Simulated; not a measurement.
**A series of single points on CoCl₂**

System: CoCl₂ (3 atoms in the cell).
Method: Kohn-Sham DFT of a periodic cell, PBE, built-in PAW, spin-polarised.

The 5 runs differ only in the geometry, by an even scaling of the cell at fixed fractional positions. The structure derives from an entry of the Crystallography Open Database.

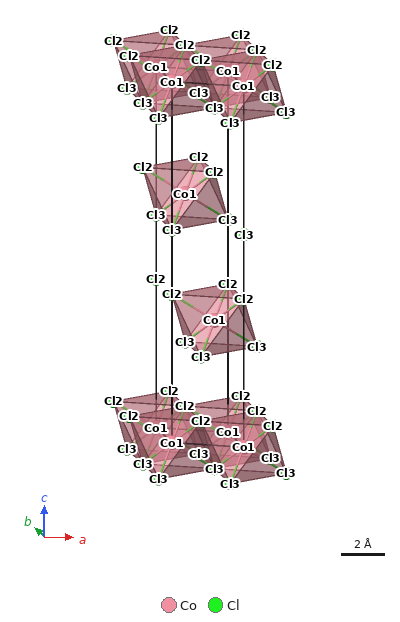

Figure 1. The structure of run 3 (polyhedral view of the cell 3 times as large as that of the calculation, set on its symmetry axes, seen slightly off an axis; polyhedra are completed across the faces of the cell; atoms are numbered from 1 in the order of the input).

**Input of run 3**
```yaml
crystal:
  lattice:
    - [1.7882652435, 1.0324554197, 5.8246545384]
    - [-1.7882652435, 1.0324554197, 5.8246545384]
    - [0.0, -2.0649108394, 5.8246545384]
  atoms:
    - { symbol: Co, position: [0.0, 0.0, 0.0], spin: 2.0 }
    - { symbol: Cl, position: [0.4108666667, 0.4108666667, 0.4108666667] }
    - { symbol: Cl, position: [0.5891333333, 0.5891333333, 0.5891333333] }
hamiltonian:
  xc: pbe
  pseudopotentials: { kind: paw }
magnetization:
  spin_polarized: true
kpoints:
  mp_grid: { grid: [9, 9, 9] }
scf:
  occupations: { method: fermi_dirac, width: 0.05 }
output:
  forces: true
  stress: true
  eigenvalues: true
```

Command:
```bash
dft run input.yaml --threads 2 --pin off --max-ram 5632MiB --backend cpu --events-out ev --progress --plain --runs-dir out
```

Lattice vectors (Å) and fractional positions of run 3:
```
   1.788265    1.032455    5.824655
  -1.788265    1.032455    5.824655
   0.000000   -2.064911    5.824655
Co  0.000000  0.000000  0.000000
Cl  0.410867  0.410867  0.410867
Cl  0.589133  0.589133  0.589133
```

Run 2 differs from it as follows:
```diff
-    - [1.7882652435, 1.0324554197, 5.8246545384]
-    - [-1.7882652435, 1.0324554197, 5.8246545384]
-    - [0.0, -2.0649108394, 5.8246545384]
+    - [1.7765, 1.0256627532, 5.7863333333]
+    - [-1.7765, 1.0256627532, 5.7863333333]
+    - [0.0, -2.0513255064, 5.7863333333]
```

**Results, with one run withheld**

| run | volume per atom (Å³) | free energy per atom, from the lowest run given (meV) | pressure (GPa) | gap on the mesh (eV) |
| --- | --- | --- | --- | --- |
| 1 | 20.665 | 2.72 | 1.67 | 0.35 |
| 2 | 21.086 | ? | ? | ? |
| 3 | 21.508 | 0.00 | −0.56 | 0.41 |
| 4 | 21.930 | 2.73 | −1.50 | 0.43 |
| 5 | 22.352 | 7.82 | −2.35 | 0.46 |

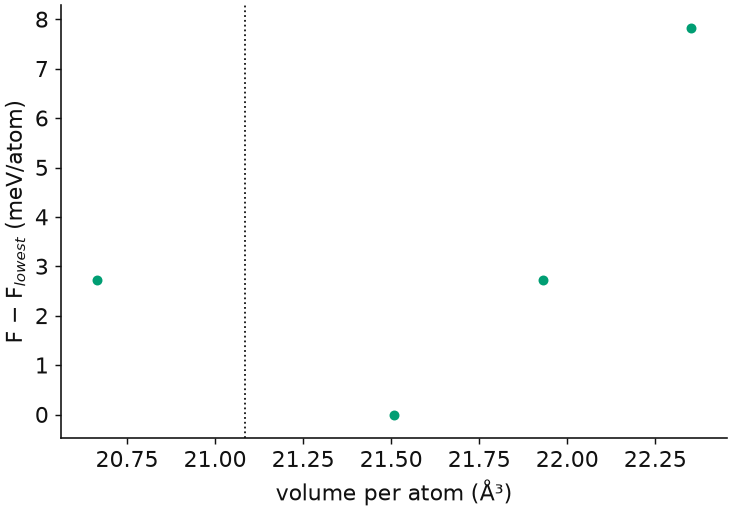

Figure 2. Free energy per atom of the runs given; the dotted line marks run 2.

What should run 2 give?

A quadratic polynomial in V^(−2/3) (the Birch–Murnaghan form), fitted to the 4 runs given, misses them by at most 0.01 meV per atom. With x = V^(−2/3) − 0.12894 Å⁻², it reads F = 0.37412 − 1192.4 x + 4.6739e+05 x² (meV per atom). At run 2 it gives −0.08 meV per atom, and the run itself gives −0.10. The slope of the fit gives a pressure −dF/dV of 0.50 GPa there, and the run prints 0.50 GPa. The fit has its minimum at 21.282 Å³ per atom, where V d²F/dV² gives 53 GPa. Cell shape and fractional positions are held, so this is the stiffness under even scaling; the relaxed bulk modulus wasn't computed and can be far lower in a crystal of layers, chains or molecules like this one. The gap on the mesh goes, without turning, from 0.35 eV in run 1 to 0.46 eV in run 5; run 2 has 0.38 eV. These are gaps of this functional on this mesh, which can miss the band edges; they aren't the measured gap.

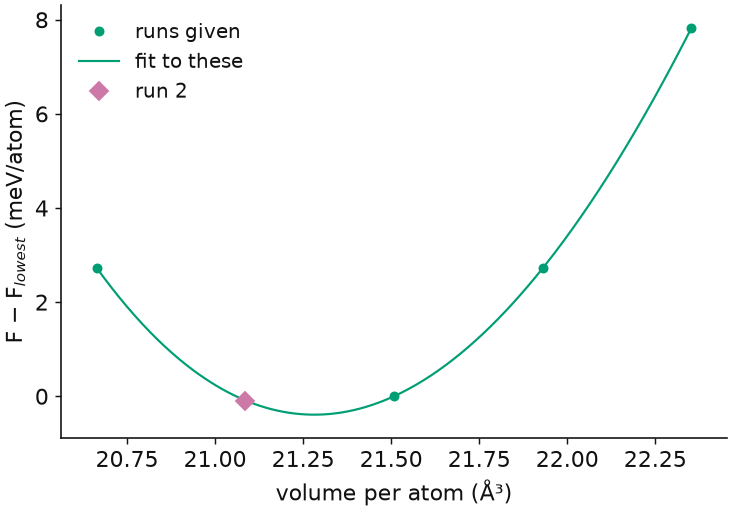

Figure 3. The fit and the withheld run.

**Output, shortened to warnings, some set-up lines, iterations and results (run 2)**
```
Basis set: ecut = 420 eV, 1219 PW (Γ), FFT grids on a1−a3, a2−a3, a3, exchange–correlation on 48×48×90 points (8 copies of the dense FFT grid, shifted against one another)
Symmetry: 12 space group operations
k-points: 85 of 729
Initial density: superposition of atomic densities (chi_scale 0.1, normalization cell, long waves kept (reshape's long-wave potential 0.23 eV rms))
[...]
SCF iter   1: F=—  HF=-7287.406154 eV  |F-HF|=—  |Δ(HF+E_count)|=         —  Δρ=1.85e-1 (↑7.27e-2 ↓1.85e-1)  dr2=4.38e1  dr2_m=1.97e0  M=0.994 μB ∫|m|=1.000 μB  β_m=0.30  …
SCF iter   2: F=—  HF=-7287.281032 eV  |F-HF|=—  |Δ(HF+E_count)|=   1.25e-1  Δρ=4.00e-2 (↑2.28e-2 ↓4.00e-2)  dr2=5.11e0  dr2_m=9.61e-2  M=1.585 μB ∫|m|=1.595 μB  β_m=0.33  …
SCF iter   3: F=—  HF=-7286.974520 eV  |F-HF|=—  |Δ(HF+E_count)|=   3.07e-1  Δρ=4.45e-2 (↑3.68e-2 ↓4.45e-2)  dr2=1.60e0  dr2_m=7.94e-1  M=2.481 μB ∫|m|=2.484 μB  β_m=0.53  …
SCF iter   4: F=—  HF=-7286.717885 eV  |F-HF|=—  |Δ(HF+E_count)|=   2.57e-1  Δρ=4.72e-2 (↑3.58e-2 ↓4.72e-2)  dr2=5.89e-1  dr2_m=9.36e-1  M=2.923 μB ∫|m|=2.927 μB  β_m=0.57  …
SCF iter   5: F=—  HF=-7286.728029 eV  |F-HF|=—  |Δ(HF+E_count)|=   1.01e-2  Δρ=2.69e-2 (↑1.36e-2 ↓2.69e-2)  dr2=2.19e-1  dr2_m=2.16e-1  M=3.000 μB ∫|m|=3.014 μB  β_m=0.77  …
[... 7 lines ...]
SCF iter  13: F=—  HF=-7286.746784 eV  |F-HF|=—  |Δ(HF+E_count)|=   1.08e-5  Δρ=6.66e-5 (↑2.45e-5 ↓6.66e-5)  dr2=5.41e-6  dr2_m=4.43e-7  M=3.000 μB ∫|m|=3.029 μB  β_m=0.99  …
SCF iter  14: F=—  HF=-7286.746790 eV  |F-HF|=—  |Δ(HF+E_count)|=   6.54e-6  Δρ=2.34e-5 (↑7.24e-6 ↓2.34e-5)  dr2=3.86e-7  dr2_m=6.12e-8  M=3.000 μB ∫|m|=3.029 μB  β_m=0.99  …
SCF iter  15: F=—  HF=-7286.746791 eV  |F-HF|=—  |Δ(HF+E_count)|=   1.40e-7  Δρ=5.47e-6 (↑3.45e-6 ↓5.47e-6)  dr2=2.22e-8  dr2_m=3.21e-9  M=3.000 μB ∫|m|=3.029 μB  β_m=1.00  …
SCF iter  16: F=-7286.746791 eV  HF=-7286.746791 eV  |F-HF|=3.08e-9  |Δ(HF+E_count)|=   1.48e-8  Δρ=3.29e-6 (↑8.48e-7 ↓3.29e-6)  dr2=6.55e-9  dr2_m=1.07e-9  M=3.000 μB …
SCF 1 converged in 16 iterations: F = -7286.746791 eV  dr2 = 6.55e-9
the search or the solves at the SCF's close seem to have found levels that the self-consistency loop had missed (the run counts 1). By its estimate they hold under 1e-12 electrons; where the run keeps them, the occupations were computed again with them
SCF converged after 16 iterations
Magnetization: 3.0000 μB (17.0000 up, 14.0000 down)
Absolute magnetization: 3.0285 μB (∫|ρ↑−ρ↓|, with the PAW one-centre terms)
Spin contamination: 0.0056 ħ² per cell (⟨S²⟩ above its minimum at these occupations)
Per-site moments (μB) at R_I (Å): [(2.5117935115572325, 1.0120455436049236), (0.17825563833814864, 1.0120455436049236), (0.17825563833814895, 1.0120455436049238)]
Free energy (F): -7286.746791 eV
Harris-Foulkes:  -7286.746791 eV  (|F-HF|=3.08e-9)
Internal energy: -7286.744159 eV  (E = F + TS)
E sigma→0 (E₀):  -7286.745475 eV
Entropy (-TS):   -0.002632 eV (-0.877 meV/atom)
Fermi energy:    5.500294 eV
--- Per-component energies (eV) ---
  E_band       = -487.552509
  E_kinetic    = 764.537624
  E_local      = -5387.197994  (includes V_loc(G=0)·N_el)
  E_nonlocal   = 522.389013
  E_hartree    = 2271.475302
  E_xc         = -368.699518
  E_vxc        = -443.109036  (∫ρ·V_xc dr)
  E_paw        = -2837.611364  (= ΣΔE_a)
  E_vpaw       = -487.128702  (= ΣTr[D̂ρ^β])
  E_aug_tail   = 0.000258  (compensation charges beyond the density's cutoff)
  E_ewald      = -2251.637479
  E_smearing   = -0.002632  (= −TS)
  E_closure    = 0.000000  (closes the sum)
  Σ components = -7286.746791   (vs F -7286.746791, Δ=0.00e0)
--- Forces (eV/Å), atoms counted from 1 ---
  atom   1  Co    -0.00000000     0.00000000     0.00000000
  atom   2  Cl     0.00000000     0.00000000    -0.57335749
  atom   3  Cl     0.00000000    -0.00000000     0.57335749
  max |Σ_I F_I| component: 1.11e-16 eV/Å
--- Stress (GPa, compression-positive) ---
       -0.671659       0.000000       0.000000
        0.000000      -0.671659      -0.000000
        0.000000      -0.000000       2.837390
  P = ⅓ Tr σ = 0.4980 GPa (4.980 kbar)
```

Notes: Semilocal DFT without U tends to delocalise the d electrons of such compounds and to underestimate the gap.

Run times: 5 timed runs behind this (PBE single point; inputs of 3 atoms) took 25 to 36 s of wall time each (median 30 s), on 2 threads of AMD EPYC (Zen 3). The hosts were shared, and the program was a development build.
